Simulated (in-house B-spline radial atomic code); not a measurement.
# Am⁸⁵⁺: excited configurations

Aim: the energies of several excited configurations of Am⁸⁵⁺ above a reference configuration, each from its own self-consistent run.

Method: Dirac-Hartree-Fock, average of configuration, Fermi nucleus, basis-set limit. Code: in-house B-spline radial atomic code version 1.

### 1 The system

| Quantity | Value |
| --- | --- |
| element | americium (Z = 95) |
| charge | +85 |
| electrons | 10 |
| configuration | [He] 2s2 2p6 |
| Hamiltonian | Dirac-Coulomb |
| nucleus | Fermi, rms radius 5.905 fm |

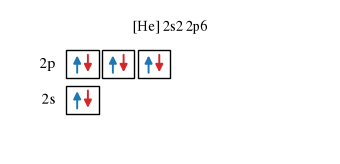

Outer shells as boxes.

The run's settings:

```ini
Z = 95
electrons = 10.0
configuration = [He] 2s2 2p6
hamiltonian = dirac
method = hf
spin_polarised = False
nucleus = fermi
rms_radius = 5.9048
mass_number = 243
atomic_mass = 243.061379889
speed_of_light = 137.035999084
```

From the earlier run of the reference: total energy -19595.047250 hartree. Levels, eight at most:

| orbital | occupation | energy (eV) | <r> (bohr) |
| --- | --- | --- | --- |
| 1s1/2 | 2 | -135036.8 | 0.01300 |
| 2s1/2 | 2 | -32535.7 | 0.05303 |
| 2p1/2 | 2 | -31815.2 | 0.04273 |
| 2p3/2 | 4 | -27168.4 | 0.05290 |

### 2 Run with [He] 2s2 2p5 4p1

Changes to the settings of step 1:

```diff
@@ -2,3 +2,3 @@
 electrons = 10.0
-configuration = [He] 2s2 2p6
+configuration = [He] 2s2 2p5 4p1
 hamiltonian = dirac
```

The program writes no log. Results of the run, from its result record (rounded, main fields):

```text
status: converged
iterations: 7
energy [hartree]: {"total": -18790.4223386, "kinetic": 24996.9273307, "nuclear": -44614.366711, "coulomb": 992.381175775, "exact_exchange": -165.364134145}
breit [hartree]: {"gaunt": 30.38928, "retardation": -2.424022, "frequency_dependence": -0.7882058}
qed [hartree]: {"self_energy": 36.42445, "uehling": -9.730155, "wichmann_kroll": 0.5366966}
total_with_corrections [hartree]: -18735.9829252
orbitals [hartree, bohr; first row names the columns]:
  - ["name", "occ", "eps", "<r>"]
  - ["1s1/2", 2.0, -4981.0249, 0.012995]
  - ["2s1/2", 2.0, -1206.2565, 0.052861]
  - ["2p1/2", 1.6667, -1182.3899, 0.042539]
  - ["2p3/2", 3.3333, -1010.2856, 0.052636]
  - ["4p1/2", 0.33333, -263.66988, 0.23155]
  - ["4p3/2", 0.66667, -244.02605, 0.25147]
sum_r [bohr^k]: {"-1": 469.8096, "1": 0.6228904, "2": 0.09074156}
energy_minus_base [hartree]: 804.624911
energy_minus_base_with_corrections [hartree]: 802.094842
```

Wall time 0.39 s (1 thread, shared host).

energy_minus_base is the energy less that of the reference run.

### 3 [He] 2s1 2p6 3d1

Changes to the settings of step 2:

```diff
@@ -2,3 +2,3 @@
 electrons = 10.0
-configuration = [He] 2s2 2p5 4p1
+configuration = [He] 2s1 2p6 3d1
 hamiltonian = dirac
```

Results of the run:

```text
status: converged
iterations: 7
energy [hartree]: {"total": -18823.1984919, "kinetic": 24665.0760985, "nuclear": -44363.3599036, "coulomb": 1037.67052949, "exact_exchange": -162.585216283}
breit [hartree]: {"gaunt": 31.07383, "retardation": -2.629888, "frequency_dependence": -0.967164}
qed [hartree]: {"self_energy": 34.17203, "uehling": -9.084313, "wichmann_kroll": 0.5034904}
total_with_corrections [hartree]: -18770.1015985
orbitals [hartree, bohr; first row names the columns]:
  - ["name", "occ", "eps", "<r>"]
  - ["1s1/2", 2.0, -4975.5069, 0.013001]
  - ["2s1/2", 1.0, -1203.2109, 0.052872]
  - ["2p1/2", 2.0, -1176.5638, 0.042568]
  - ["2p3/2", 4.0, -1004.2656, 0.052718]
  - ["3d3/2", 0.4, -429.89625, 0.11361]
  - ["3d5/2", 0.6, -419.56682, 0.11802]
sum_r [bohr^k]: {"-1": 467.154, "1": 0.4911372, "2": 0.03750941}
energy_minus_base [hartree]: 771.848758
energy_minus_base_with_corrections [hartree]: 767.976168
```

It took 0.47 s on 1 thread, shared host.

### 4 Run with [He] 2s2 2p5 3d1

Changes to the settings of step 3:

```diff
@@ -2,3 +2,3 @@
 electrons = 10.0
-configuration = [He] 2s1 2p6 3d1
+configuration = [He] 2s2 2p5 3d1
 hamiltonian = dirac
```

Results of the run:

```text
status: converged
iterations: 7
energy [hartree]: {"total": -18963.5715699, "kinetic": 25151.2972791, "nuclear": -44979.5900478, "coulomb": 1031.16910103, "exact_exchange": -166.447902199}
breit [hartree]: {"gaunt": 30.41007, "retardation": -2.445994, "frequency_dependence": -0.774807}
qed [hartree]: {"self_energy": 36.38487, "uehling": -9.723788, "wichmann_kroll": 0.5362646}
total_with_corrections [hartree]: -18909.1535452
orbitals [hartree, bohr; first row names the columns]:
  - ["name", "occ", "eps", "<r>"]
  - ["1s1/2", 2.0, -4976.9298, 0.012994]
  - ["2s1/2", 2.0, -1202.0447, 0.052883]
  - ["2p1/2", 1.6667, -1178.1162, 0.042559]
  - ["2p3/2", 3.3333, -1006.0939, 0.052675]
  - ["3d3/2", 0.4, -429.95588, 0.11358]
  - ["3d5/2", 0.6, -419.57608, 0.11801]
sum_r [bohr^k]: {"-1": 473.654, "1": 0.4945063, "2": 0.03784577}
energy_minus_base [hartree]: 631.47568
energy_minus_base_with_corrections [hartree]: 628.924222
```

It took 0.5 s on 1 thread, shared host.

### 5 [He] 2s2 2p5 5g1

Changes to the settings of step 4:

```diff
@@ -2,3 +2,3 @@
 electrons = 10.0
-configuration = [He] 2s2 2p5 3d1
+configuration = [He] 2s2 2p5 5g1
 hamiltonian = dirac
```

Results of the run:

```text
status: converged
iterations: 7
energy [hartree]: {"total": -18688.6239407, "kinetic": 24861.8183209, "nuclear": -44360.2023669, "coulomb": 974.51496232, "exact_exchange": -164.754857106}
breit [hartree]: {"gaunt": 30.07633, "retardation": -2.367843, "frequency_dependence": -0.77257}
qed [hartree]: {"self_energy": 36.37903, "uehling": -9.72581, "wichmann_kroll": 0.5363727}
total_with_corrections [hartree]: -18634.4669986
orbitals [hartree, bohr; first row names the columns]:
  - ["name", "occ", "eps", "<r>"]
  - ["1s1/2", 2.0, -4983.4783, 0.012994]
  - ["2s1/2", 2.0, -1208.0024, 0.052845]
  - ["2p1/2", 1.6667, -1184.2582, 0.042526]
  - ["2p3/2", 3.3333, -1012.0091, 0.052618]
  - ["5g7/2", 0.44444, -149.10444, 0.31531]
  - ["5g9/2", 0.55556, -148.51116, 0.31745]
sum_r [bohr^k]: {"-1": 467.1342, "1": 0.6944406, "2": 0.1316317}
energy_minus_base [hartree]: 906.423309
energy_minus_base_with_corrections [hartree]: 903.610768
```

Run time: 0.56 s. Hardware: 1 thread, shared host.

### 6 Run with [He] 2s1 2p6 5g1

Changes to the settings of step 5:

```diff
@@ -2,3 +2,3 @@
 electrons = 10.0
-configuration = [He] 2s2 2p5 5g1
+configuration = [He] 2s1 2p6 5g1
 hamiltonian = dirac
```

Results of the run:

```text
status: converged
iterations: 7
energy [hartree]: {"total": -18548.2805427, "kinetic": 24375.1902395, "nuclear": -43743.6047302, "coulomb": 981.005875818, "exact_exchange": -160.871927821}
breit [hartree]: {"gaunt": 30.71531, "retardation": -2.545161, "frequency_dependence": -0.9627249}
qed [hartree]: {"self_energy": 34.16346, "uehling": -9.085514, "wichmann_kroll": 0.5035569}
total_with_corrections [hartree]: -18495.4625517
orbitals [hartree, bohr; first row names the columns]:
  - ["name", "occ", "eps", "<r>"]
  - ["1s1/2", 2.0, -4982.0497, 0.013001]
  - ["2s1/2", 1.0, -1209.1663, 0.052834]
  - ["2p1/2", 2.0, -1182.7008, 0.042535]
  - ["2p3/2", 4.0, -1010.1761, 0.052661]
  - ["5g7/2", 0.44444, -149.10445, 0.31531]
  - ["5g9/2", 0.55556, -148.51123, 0.31745]
sum_r [bohr^k]: {"-1": 460.6303, "1": 0.6910422, "2": 0.1312893}
energy_minus_base [hartree]: 1046.76671
energy_minus_base_with_corrections [hartree]: 1042.61522
```

Run time: 0.55 s. Hardware: 1 thread, shared host.

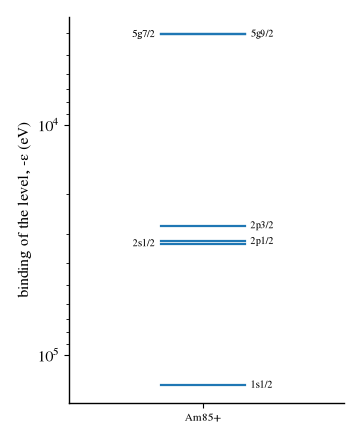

Orbital energies of this run on a logarithmic scale.

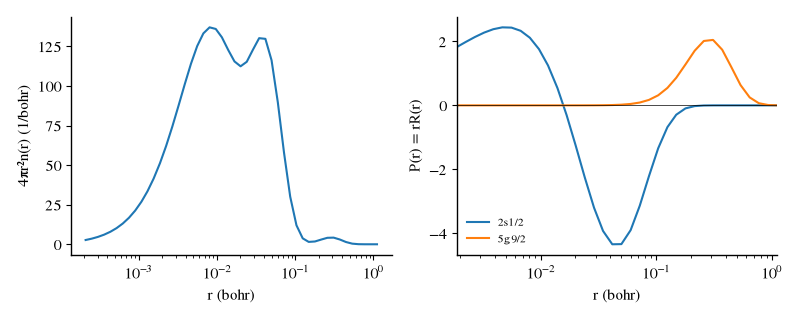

Radial density (left) and the radial functions of 2s1/2, 5g9/2 (right).

On the record's full grid the radial density has clear maxima near r = 0.0081, 0.035, 0.31 bohr.

X-ray form factor of the spherical density:

```
sinθ/λ (1/Å)  f (electrons)
           0         10.000
         0.1          9.990
         0.2          9.962
         0.3          9.915
         0.4          9.852
         0.6          9.684
         0.8          9.479
           1          9.255
         1.4          8.825
         1.8          8.471
         2.5          7.998
           4          6.885
           6          5.166
```

### 7 The excitation energies

| net move | configuration | energy above the reference (eV) | with Breit, QED, recoil (eV) | largest <r> (bohr) |
| --- | --- | --- | --- | --- |
| 2p → 3d | [He] 2s2 2p5 3d1 | 17183.3 | 17113.9 | 0.118 |
| 2s → 3d | [He] 2s1 2p6 3d1 | 21003.1 | 20897.7 | 0.118 |
| 2p → 4p | [He] 2s2 2p5 4p1 | 21895.0 | 21826.1 | 0.251 |
| 2p → 5g | [He] 2s2 2p5 5g1 | 24665.0 | 24588.5 | 0.317 |
| 2s → 5g | [He] 2s1 2p6 5g1 | 28484.0 | 28371.0 | 0.317 |

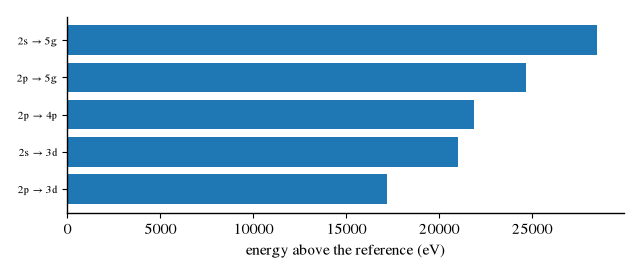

The configurations in order of energy, labelled by the net move of electrons.

Quantum defects of the promoted electron, δ = n − ζ/√(−2ε) with ζ = 86 and ε its orbital energy in hartree:

| promotion | δ |
| --- | --- |
| 2p → 3d | 0.046 |
| 2s → 3d | 0.046 |
| 2p → 4p | 0.158 |
| 2p → 5g | 0.014 |
| 2s → 5g | 0.014 |

What this shows: The lowest of them is 2p → 3d at 17183.3 eV and the highest 2s → 5g at 28484.0 eV. Koopmans' estimate of the ionisation threshold is 27168.4 eV; 1 configuration exceeds it by over 2 % and could autoionise. Of those tabulated, the defect is largest for 4p (0.16) and least for 5g (0.01). Two partly filled shells share a symmetry and can mix in the average, which may lower the energy, for: 2p → 4p. These are averages over configurations, without correlation, not spectroscopic levels.
